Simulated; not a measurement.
# Magnetic orders of MnPd

MnPd (space group P4/mmm, No. 123), with a = 2.877 Å and c = 3.585 Å. Several collinear patterns were run to self-consistency, and a Heisenberg model was made from the exchange couplings of one of them. Level: PBE.

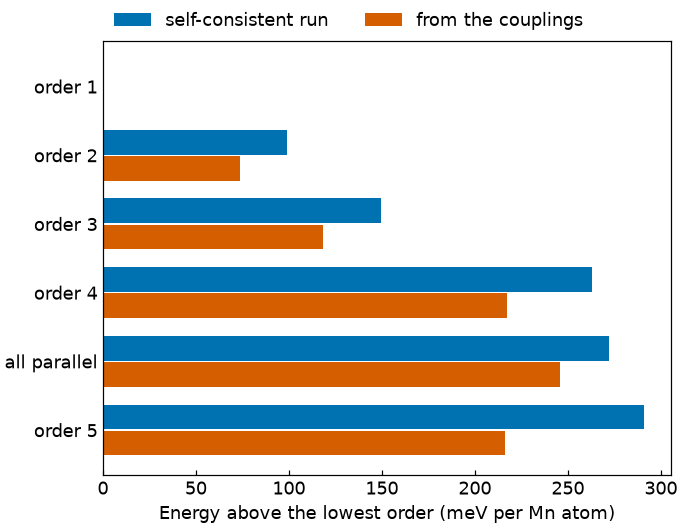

The table tells how many Mn neighbours at a given distance are antiparallel, for the strongest couplings that tell these orders apart (J in meV). Turning one neighbour from parallel to antiparallel adds 2J to the energy per atom. Other couplings, not listed, change the energies by up to 19.3 meV.

| order | of 4 at 2.88 Å (J = −24.1) | of 2 at 3.58 Å (J = 11.8) | of 4 at 4.07 Å (J = 3.68) | of 8 at 4.60 Å (J = −3.29) | of 8 at 5.42 Å (J = −2.72) | self-consistent (meV) | from couplings (meV) |
| --- | --- | --- | --- | --- | --- | --- | --- |
| order 1 | 4 | 0 | 0 | 8 | 0 | 0.00 | 0.00 |
| order 2 | 4 | 2 | 0 | 0 | 8 | 99.0 | 73.8 |
| order 3 | 2 | 0 | 4 | 4 | 8 | 149.3 | 118.3 |
| order 4 | 2 | 2 | 4 | 4 | 0 | 262.7 | 217.3 |
| all parallel | 0 | 0 | 0 | 0 | 0 | 272.0 | 246.0 |
| order 5 | 0 | 2 | 0 | 8 | 8 | 291.0 | 215.9 |

Of the six collinear orders, order 1 is lowest, 99.0 meV under order 2. Order 5 costs the most, 291.0 meV. Other patterns weren't tried. The couplings, taken from small rotations in the lowest state, give these energies only roughly: they are off by up to 75.1 meV, and they swap the parallel order and order 5. The measured Néel temperature is about 780 K (arXiv:2003.11569), though the pattern of that order isn't compared here.

Unless a measurement is named, the values are calculated.

Measured cost of the runs behind these results (PBE, spin-polarised, MnPd, cutoff 420 eV), all on 4 threads of Intel Xeon at 2.60GHz (Ice Lake), shared host:

| run | atoms | k-mesh | runs | wall time |
| --- | --- | --- | --- | --- |
| SCF | 2 | 10×10×10 | 1 | 3.7 s |
| SCF | 4 | 10×5×10 | 2 | 3.8 to 4.3 s each |
| SCF | 4 | 10×10×5 | 1 | 2.3 s |
| SCF | 4 | 5×10×10 | 2 | 2.9 to 3.1 s each |
| SCF, exchange couplings and bands, from a saved state | 4 | 5×10×10 | 1 | 3.4 min |

Each time is that of one step. Some steps read the files of earlier runs, which need not all be listed here.
